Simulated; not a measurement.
## Single-point calculation of Rh

The run: single-point calculation of Rh (Fm-3m, 1 atom in the cell). Method and program: DFT, r2SCAN, plane waves, PAW, spin-polarised.

The structure derives from an entry of the Crystallography Open Database.

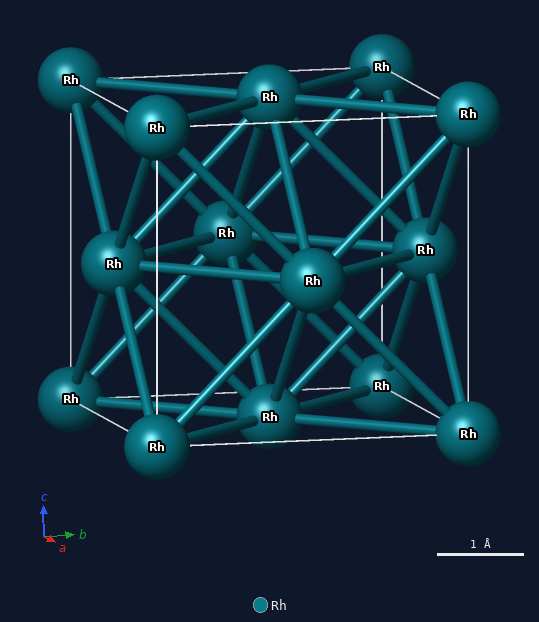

Figure 1. The input geometry (ball-and-stick view of the cell 4 times as large as that of the calculation, set on its symmetry axes, seen slightly off an axis).

Input file
```yaml
crystal:
  lattice:
    - [2.6869369048, 0.0, 0.0]
    - [-1.3434684524, 2.326955618, 0.0]
    - [1.3434684524, 0.7756518727, 2.193874796]
  atoms:
    - { symbol: Rh, position: [0.0, 0.0, 0.0], spin: -4.0 }
basis:
  ecutwfc: 500
kpoints:
  mp_grid: { grid: [10, 10, 11] }
hamiltonian:
  xc: r2scan
scf:
  occupations: { method: tetrahedron_uncorrected }
output:
  forces: true
  eigenvalues: true
  stress: true
magnetization:
  spin_polarized: true
```

Command:
```bash
dft run input.yaml --threads 2 --pin off --max-ram 5120MiB --backend cpu --events-out ev --progress --plain --runs-dir out
```

Output
```
Warning: crystal.symmetry: narrowed to the stabiliser of the k-point mesh — unitary ops 48 → 4; excluded 44 operations that carry a point of the 10×10×11 mesh (shift [0, 0, 0]) off the mesh (the run samples exactly the mesh kpoints.mp_grid names, as under crystal.symmetry.detect: false, and its converged state has the mesh's symmetry, not the crystal's; ε∞, the Born charges and the force constants of a linear response (`dielectric:` by the response, `phonons.method: dfpt`) are averaged over those of the crystal's operations that the state keeps within a tolerance, where `mesh_tensors`, `unaveraged_element` or `gamma_mean_max_change_ev_ang2` stands beside them; a row that `dielectric.field_direction` solves alone is averaged likewise, with nothing beside; a Γ-centred mesh of equal divisions is mapped onto itself by every operation and keeps the whole group, as does a half-shifted one under kpoints.further_shifts: images)
Engine: dft, aarch64-unknown-linux-gnu
Pseudopotentials: kind: paw
Pseudopotential: Rh, paw, valence charge 17, recommended cutoff 500 eV (meta_gga), Rh.paw
Functional definition: r2SCAN
  parameter k0 = 0.174
  parameter k1 = 0.065
  parameter a1 = 4.9479
  exchange = r2scan_x(k0 = k0, k1 = k1, a1 = a1)
  correlation = r2scan_c
Crystal: 1 atoms, lattice volume = 13.717 Å³
Basis set: ecut = 500 eV, 331 PW (Γ), exchange–correlation on 80×80×80 points (64 copies of the dense FFT grid, shifted against one another)
Bands: 15, of which v1, the nominal top of the filled ones, is band 9 counted from 1 (8 counted from 0)
Symmetry: 4 space group operations
k-points: 306 of 1100
Non-local potential: Rh, projectors of the file, l = 0: 3, l = 1: 2, l = 2: 2, l = 3: 1
PAW form: soft (Blöchl's): semilocal exchange-correlation on the pseudo side does not see the compensation charge
PAW frozen core: Rh, regenerated for the run's functional (the file was generated under x = pbe(κ = 0.804, μ = 0.2195149727645171), c = pbe(β = 0.06672455060314922))
PAW one-centre angular grid: Rh, 590 points (default); XC on 160 Gauss nodes
Initial density: superposition of atomic densities (chi_scale 0.1, normalization cell)
Starting moments: Σ|m| = 4 μB on 1 of 1 site
Initial wavefunctions: pseudopotential atomic-orbital guess
Functional: x = r2scan, c = r2scan; τ floored in thin density (d = 2e-4 eV/Å³)
SCF iter   1: F=—  HF=-6413.827934 eV  |F-HF|=—  |Δ(HF+E_count)|=         —  Δρ=2.06e-1 (↑1.35e-1 ↓2.06e-1)  dr2=1.14e0  dr2_τ=2.95e-1  dr2_m=3.54e0  M=-1.669 μB ∫|m|=1.717 μB  β_m=0.30  ethr=3.10e-3  ⟨swp⟩=6.0  Hψ=51531  notcnv=0
preconditioner: auto → none  [metal: no gap  n_scr=0 (ndim 8)  ℏωp=30.1 eV  f_vac=0.000]
SCF iter   2: F=—  HF=-6414.027552 eV  |F-HF|=—  |Δ(HF+E_count)|=   2.00e-1  Δρ=1.32e-1 (↑1.18e-1 ↓1.32e-1)  dr2=9.07e-2  dr2_τ=3.67e-2  dr2_m=1.94e0  M=-1.564 μB ∫|m|=1.626 μB  β_m=0.30  ethr=3.10e-3  ⟨swp⟩=2.5  Hψ=19259  notcnv=0  defer=829  κ⁻¹=1.0e0(r=1)
SCF iter   3: F=—  HF=-6414.480805 eV  |F-HF|=—  |Δ(HF+E_count)|=   4.53e-1  Δρ=9.19e-2 (↑9.19e-2 ↓9.17e-2)  dr2=1.08e-2  dr2_τ=1.69e-2  dr2_m=1.05e0  M=-1.497 μB ∫|m|=1.571 μB  β_m=0.30  ethr=5.34e-4  ⟨swp⟩=2.6  Hψ=14297  notcnv=0  defer=830  κ⁻¹=1.6e-3(r=2)
SCF iter   4: F=—  HF=-6414.721622 eV  |F-HF|=—  |Δ(HF+E_count)|=   2.41e-1  Δρ=7.07e-2 (↑7.07e-2 ↓6.47e-2)  dr2=6.81e-3  dr2_τ=8.98e-3  dr2_m=5.76e-1  M=-1.447 μB ∫|m|=1.527 μB  β_m=0.30  ethr=6.38e-5  ⟨swp⟩=3.0  Hψ=17704  notcnv=0  defer=830  κ⁻¹=6.4e-5(r=3)
SCF iter   5: F=—  HF=-6414.848513 eV  |F-HF|=—  |Δ(HF+E_count)|=   1.27e-1  Δρ=5.28e-2 (↑5.24e-2 ↓5.28e-2)  dr2=1.72e-4  dr2_τ=5.88e-3  dr2_m=3.48e-1  M=-1.380 μB ∫|m|=1.465 μB  β_m=0.30  ethr=4.01e-5  ⟨swp⟩=2.1  Hψ=14256  notcnv=0  defer=831  κ⁻¹=4.7e-5(r=4)
SCF iter   6: F=—  HF=-6414.924570 eV  |F-HF|=—  |Δ(HF+E_count)|=   7.61e-2  Δρ=4.42e-2 (↑4.33e-2 ↓4.42e-2)  dr2=1.02e-3  dr2_τ=4.62e-3  dr2_m=2.39e-1  M=-1.286 μB ∫|m|=1.377 μB  β_m=0.94  ethr=1.01e-6  ⟨swp⟩=3.0  Hψ=19447  notcnv=0  defer=831
Mixer restart at iter 6: flushing history
spin-set hold released at iteration 6 (site moments contracting): the magnetisation degrees of freedom join the quasi-Newton model from the next iteration; the mixer history was flushed
SCF iter   7: F=—  HF=-6415.024915 eV  |F-HF|=—  |Δ(HF+E_count)|=   1.00e-1  Δρ=1.79e-2 (↑1.56e-2 ↓1.79e-2)  dr2=3.29e-3  dr2_τ=2.57e-3  dr2_m=3.08e-2  M=-1.094 μB ∫|m|=1.208 μB  β_m=1.20  ethr=1.01e-6  ⟨swp⟩=4.0  Hψ=26612  notcnv=0  defer=831  κ⁻¹=1.0e0(r=1)
SCF iter   8: F=—  HF=-6415.050085 eV  |F-HF|=—  |Δ(HF+E_count)|=   2.52e-2  Δρ=1.13e-2 (↑1.08e-2 ↓1.13e-2)  dr2=3.46e-3  dr2_τ=9.21e-4  dr2_m=9.90e-3  M=-0.878 μB ∫|m|=0.990 μB  β_m=1.20  ethr=1.01e-6  ⟨swp⟩=3.8  Hψ=22014  notcnv=0  defer=831  κ⁻¹=1.2e-2(r=2)
SCF iter   9: F=—  HF=-6415.088413 eV  |F-HF|=—  |Δ(HF+E_count)|=   3.83e-2  Δρ=9.14e-3 (↑9.14e-3 ↓8.72e-3)  dr2=2.48e-3  dr2_τ=5.11e-4  dr2_m=5.90e-3  M=-0.655 μB ∫|m|=0.747 μB  β_m=1.20  ethr=1.01e-6  ⟨swp⟩=3.8  Hψ=23802  notcnv=0  defer=827  κ⁻¹=2.1e-3(r=3)
SCF iter  10: F=—  HF=-6415.175561 eV  |F-HF|=—  |Δ(HF+E_count)|=   8.71e-2  Δρ=3.06e-3 (↑1.65e-3 ↓3.06e-3)  dr2=1.27e-3  dr2_τ=9.29e-5  dr2_m=3.46e-4  M=-0.074 μB ∫|m|=0.093 μB  β_m=1.20  ethr=1.01e-6  ⟨swp⟩=4.2  Hψ=29205  notcnv=0  defer=806  κ⁻¹=4.9e-4(r=4)
SCF iter  11: F=—  HF=-6415.163784 eV  |F-HF|=—  |Δ(HF+E_count)|=   1.18e-2  Δρ=5.76e-3 (↑5.26e-3 ↓5.76e-3)  dr2=6.87e-4  dr2_τ=2.57e-4  dr2_m=2.82e-3  M=-0.292 μB ∫|m|=0.338 μB  β_m=1.20  ethr=1.01e-6  ⟨swp⟩=4.0  Hψ=27213  notcnv=0  defer=830  κ⁻¹=3.8e-4(r=5)
SCF iter  12: F=—  HF=-6415.191415 eV  |F-HF|=—  |Δ(HF+E_count)|=   2.76e-2  Δρ=5.10e-3 (↑4.28e-3 ↓5.10e-3)  dr2=1.25e-3  dr2_τ=1.63e-4  dr2_m=1.42e-3  M=0.058 μB ∫|m|=0.065 μB  β_m=1.20  ethr=1.01e-6  ⟨swp⟩=4.0  Hψ=26919  notcnv=0  defer=830  κ⁻¹=2.9e-4(r=6)
SCF iter  13: F=—  HF=-6415.191370 eV  |F-HF|=—  |Δ(HF+E_count)|=   4.43e-5  Δρ=9.30e-4 (↑8.68e-4 ↓9.30e-4)  dr2=1.09e-4  dr2_τ=2.67e-6  dr2_m=8.50e-6  M=-0.041 μB ∫|m|=0.050 μB  β_m=1.20  ethr=1.01e-6  ⟨swp⟩=3.0  Hψ=21060  notcnv=0  defer=826  κ⁻¹=4.2e-5(r=7)
SCF iter  14: F=—  HF=-6415.193436 eV  |F-HF|=—  |Δ(HF+E_count)|=   2.07e-3  Δρ=9.66e-4 (↑8.80e-4 ↓9.66e-4)  dr2=8.52e-5  dr2_τ=3.05e-6  dr2_m=1.43e-5  M=-0.020 μB ∫|m|=0.025 μB  β_m=1.20  ethr=6.42e-7  ⟨swp⟩=2.1  Hψ=16760  notcnv=0  defer=826  κ⁻¹=1.2e-5(r=8)
SCF iter  15: F=—  HF=-6415.194746 eV  |F-HF|=—  |Δ(HF+E_count)|=   1.31e-3  Δρ=6.23e-4 (↑5.68e-4 ↓6.23e-4)  dr2=2.13e-5  dr2_τ=1.76e-6  dr2_m=1.38e-5  M=0.005 μB ∫|m|=0.006 μB  β_m=1.20  ethr=5.01e-7  ⟨swp⟩=3.0  Hψ=18948  notcnv=0  defer=826  κ⁻¹=9.6e-6(r=8)
SCF iter  16: F=—  HF=-6415.194774 eV  |F-HF|=—  |Δ(HF+E_count)|=   2.76e-5  Δρ=8.41e-5 (↑7.03e-5 ↓8.41e-5)  dr2=6.49e-7  dr2_τ=1.92e-8  dr2_m=5.06e-8  M=-0.002 μB ∫|m|=0.002 μB  β_m=1.20  ethr=1.26e-7  ⟨swp⟩=2.4  Hψ=15835  notcnv=0  defer=826  κ⁻¹=3.1e-6(r=8)
SCF iter  17: F=—  HF=-6415.194771 eV  |F-HF|=—  |Δ(HF+E_count)|=   2.32e-6  Δρ=5.03e-5 (↑4.81e-5 ↓5.03e-5)  dr2=1.64e-7  dr2_τ=1.16e-8  dr2_m=9.40e-8  M=0.001 μB ∫|m|=0.001 μB  β_m=1.20  ethr=3.82e-9  ⟨swp⟩=2.9  Hψ=18094  notcnv=0  defer=826  κ⁻¹=1.5e-6(r=8)
iter 18 did not close the SCF: its close was put off for a magnetic moment that had not settled (scf_convergence_deferred on its scf_iter line)
SCF iter  18: F=-6415.194773 eV  HF=-6415.194773 eV  |F-HF|=1.02e-7  |Δ(HF+E_count)|=   1.96e-6  Δρ=1.46e-5 (↑1.46e-5 ↓1.23e-5)  dr2=1.39e-8  dr2_τ=6.77e-10  dr2_m=5.53e-9  M=-0.000 μB ∫|m|=0.000 μB  β_m=1.20  ethr=5.88e-10  ⟨swp⟩=7.4  Hψ=38092  notcnv=0  κ⁻¹=2.6e-7(r=8)
iter 19 did not close the SCF: its close was put off for a magnetic moment that had not settled (scf_convergence_deferred on its scf_iter line)
SCF iter  19: F=-6415.194773 eV  HF=-6415.194773 eV  |F-HF|=1.19e-7  |Δ(HF+E_count)|=   1.44e-8  Δρ=4.32e-6 (↑4.32e-6 ↓3.60e-6)  dr2=8.12e-10  dr2_τ=1.23e-10  dr2_m=1.47e-9  M=-0.000 μB ∫|m|=0.000 μB  β_m=1.20  ethr=8.16e-11  ⟨swp⟩=1.2  Hψ=32964  notcnv=0  κ⁻¹=7.9e-8(r=8)
iter 20 did not close the SCF: its close was put off for a magnetic moment that had not settled (scf_convergence_deferred on its scf_iter line)
SCF iter  20: F=-6415.194773 eV  HF=-6415.194773 eV  |F-HF|=4.01e-9  |Δ(HF+E_count)|=   1.40e-7  Δρ=1.20e-6 (↑1.17e-6 ↓1.20e-6)  dr2=1.57e-10  dr2_τ=9.27e-12  dr2_m=5.19e-11  M=-0.000 μB ∫|m|=0.000 μB  β_m=1.20  ethr=4.77e-12  ⟨swp⟩=1.0  Hψ=34614  notcnv=0  κ⁻¹=5.8e-8(r=8)
SCF iter  21: F=-6415.194773 eV  HF=-6415.194773 eV  |F-HF|=1.25e-9  |Δ(HF+E_count)|=   5.88e-9  Δρ=7.33e-7 (↑5.38e-7 ↓7.33e-7)  dr2=3.98e-11  dr2_τ=1.45e-12  dr2_m=9.76e-12  M=0.000 μB ∫|m|=0.000 μB  ethr=1.00e-12  ⟨swp⟩=1.0  Hψ=30993  notcnv=0
SCF 1 converged in 21 iterations: F = -6415.194773 eV  dr2 = 3.98e-11
  greatest PAW one-centre occupation: 1.000 electrons in one spin orbital (limit 2), on the Rh atom at site 0 (counted from 0), in its partial waves of l = 0
```

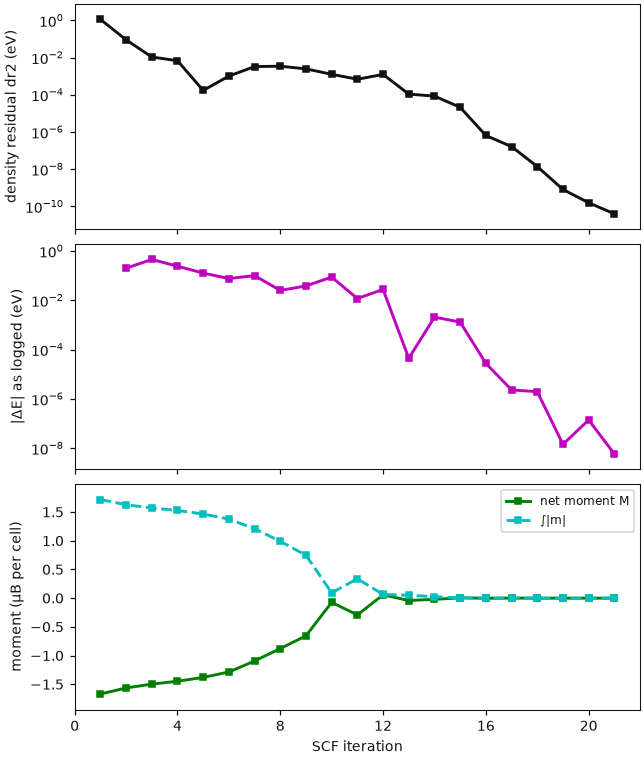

Figure 2. Convergence of the self-consistent field: density residual dr2, size of the energy change and magnetic moment against the SCF iteration. The residual falls unevenly and jumps up by a factor of two or more 2 times on the way down. The net moment goes from −1.7 to 0.0 μB per cell, and ∫|m| falls to zero.

```
WARN: the starting moments were not kept: the SCF closed with an absolute magnetisation of 1.7e-5 μB, where they sum to 4 μB in size (1 site). That is at most 0.1 of that sum. Measured as dr2_m measures the in/out step, that magnetisation stands 1.8e-10 eV from none, at or under the dr2_threshold of 1.0e-7 eV: it is no larger than a step whose dr2_m would equal this threshold. The system may hold no moment; this SCF shows only that its start led to no more than that. To try another start: raise the starting moments (crystal.atoms[].spin, magnetization.per_species, magnetization.initial_magnetization, or on a non-collinear deck that types none of these the spinor_matrix: blocks that start its atoms; where the total moment is fixed, keep their sum and leave initial_magnetization as it is; typed ones take the place of any that the run laid by itself, positive ones on a crystal's lanthanoids without a Hubbard term where scf.initial_density.shell_occupations: [] is typed) or, if the notice of its spin-set hold's release reads "site moments contracting" or "site moments show no strong build", lengthen the hold (scf.mixing.spin_hold: { on: { confirm: 4 } }). Each may lead to a state that holds a moment. A second SCF, from the converged charge density, with the starting moments and any scf.initial_density.shell_occupations laid on it anew, would have followed, and was not run: the deck does not ask for one (magnetization.retry_lost_moments is false, the default). To let it run, set magnetization.retry_lost_moments: true and run the deck again, where that key's refused combinations let it; where memory then withholds it, that run's warning says so.
this state was not tested for a lower state beside it, because the mixer in use, unlike msr1, does not test its closes by its own steps (another_mixer; see scf.mixing.algorithm and scf.lower_state_search)
SCF converged after 21 iterations
Magnetization: 0.0000 μB (8.5000 up, 8.5000 down)
Absolute magnetization: 0.0000 μB (∫|ρ↑−ρ↓|, with the PAW one-centre terms)
Spin contamination: 0.0000 ħ² per cell (⟨S²⟩ above its minimum at these occupations)
Per-site moments (μB) at R_I (Å): [(1.5989799248400023e-5, 1.1083614732527551)]
Free energy (F): -6415.194773 eV
Harris-Foulkes:  -6415.194773 eV  (|F-HF|=1.25e-9)
Internal energy: -6415.194333 eV  (E = F + TS)
E sigma→0 (E₀):  -6415.194773 eV
Entropy (-TS):   -0.000441 eV (-0.441 meV/atom)
Fermi energy:    22.278705 eV
--- Per-component energies (eV) ---
  E_band       = -101.256697
  E_kinetic    = 573.318696
  E_local      = -1561.533800  (includes V_loc(G=0)·N_el)
  E_nonlocal   = 355.467678
  E_hartree    = 549.591172
  E_xc         = -216.839007
  E_vxc        = -314.164466  (∫ρ·V_xc dr)
  E_paw        = -3604.253327  (= ΣΔE_a)
  E_vpaw       = -274.776933  (= ΣTr[D̂ρ^β])
  E_aug_tail   = 0.000696  (compensation charges beyond the density's cutoff)
  E_vtau       = 21.249122  (kinetic-family band-sum trace: ∫τ·v_τ [+ j·A + Jᵃ·Aᵃ] dr)
  E_ewald      = -2510.576481
  E_core_change = -0.369959  (= ΣΔE_core)
  E_smearing   = -0.000441  (= −TS)
  E_closure    = -0.000000  (closes the sum)
  Σ components = -6415.194773   (vs F -6415.194773, Δ=0.00e0)
--- Forces (eV/Å), atoms counted from 1 ---
  atom   1  Rh     0.00000000    -0.00000000    -0.00000000
  max |Σ_I F_I| component: 2.47e-32 eV/Å
--- Stress (GPa, compression-positive) ---
        1.582171       0.100930      -0.032450
        0.100930       1.465627      -0.018735
       -0.032451      -0.018736       1.666019
  P = ⅓ Tr σ = 1.5713 GPa (15.713 kbar)
--- Band table (eV; the first three rows and the last of 612) ---
  k-point 0 ↑: bands = ["-58.8639", "-25.5016", "-25.5001", "-25.4973", "14.1081", "19.1004", "19.1004", "19.1028", "21.2012", "21.2018", "38.7396", "44.3944", "44.3961", "44.3969", "50.7095"]
  k-point 1 ↑: bands = ["-58.8541", "-25.5614", "-25.5102", "-25.5088", "14.4505", "18.9584", "19.2297", "19.2297", "21.1349", "21.1354", "39.2162", "42.8558", "44.8912", "44.8919", "52.1006"]
  k-point 2 ↑: bands = ["-58.8278", "-25.7316", "-25.5333", "-25.5319", "15.3251", "18.7494", "19.4571", "19.4571", "21.1212", "21.1218", "40.0248", "40.3771", "46.2536", "46.2542", "50.1653"]
  k-point 305 ↓: bands = ["-58.7388", "-26.2757", "-25.6151", "-25.6129", "16.0034", "18.9255", "19.0459", "22.0895", "22.8722", "23.9596", "31.4403", "38.4713", "44.1394", "44.1941", "52.0472"]
```

Summary

- outcome: converged
- space group (tolerance 0.01 Å): Fm-3m (225)
- electrons treated: 17
- free energy: −6415.1948 eV
- Fermi energy: 22.279 eV
- gap on the k-point mesh: none (metallic)
- net moment of the cell: 0.00 μB
- integrated absolute moment: 0.00 μB
- pressure: 1.57 GPa
- largest force (length of the vector): under 0.001 eV/Å
- hardware: 2 threads of Arm Neoverse V2, 24 GiB of memory available, shared host
- wall time: 15 s (CPU time 29 s)
- peak memory: 0.41 GiB

Settings chosen away from the usual ones: magnetization set to {"spin_polarized": true}; scf.occupations.width removed; scf.occupations.method set to tetrahedron_uncorrected (from gaussian); kpoints.mp_grid.grid set to [10, 10, 11] (from [15, 15, 16]). These settings are looser than, or depart from, a standard set-up, so the numbers are not reference values for this system. The program warns: some starting moments were not kept; the state was not tested for a lower one; the k-point mesh lowers the symmetry that the run can use.
